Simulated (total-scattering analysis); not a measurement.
# Pair distribution function of liquid Zn₅₀S₂₅Se₂₅

Liquid Zn₅₀S₂₅Se₂₅ at 1800 K, in a periodic box of 800 atoms; classical molecular dynamics, Stillinger-Weber II-VI potential (Zhou et al., Phys. Rev. B 88, 085309 (2013)). The density is 4.56 g/cm³, the mean pressure 2.5 GPa at fixed volume. All curves are averages over 8.4 ps. How it was made: 800 atoms placed at random at 4.56 g/cm³, melted at 2600 K for 8 ps, cooled at 50 K/ps. Whether it lies above its melting point isn't tested.

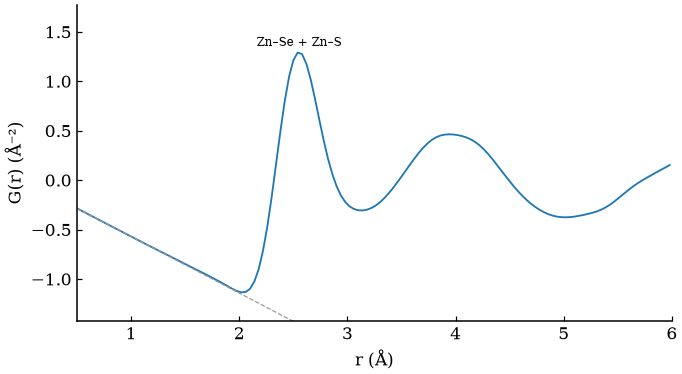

Here the peak at 2.55 Å comes mainly from Zn–Se and Zn–S pairs together. The dashed line is −4πρ₀r, with 0.0455 atoms per Å³; G(r) runs along it at small r, where there are no pairs. The curve includes the broadening of a measurement up to Q = 20 Å⁻¹ with a Lorch window. It is the one for X-rays.

Unless a measurement is named, the values are calculated.

Cost of the run (LAMMPS, dynamics of 91800 steps in all, Zn2SeS, 800 atoms): 2.1 min of wall time on 1 thread of Intel Xeon Platinum 8488C (Sapphire Rapids), shared host.
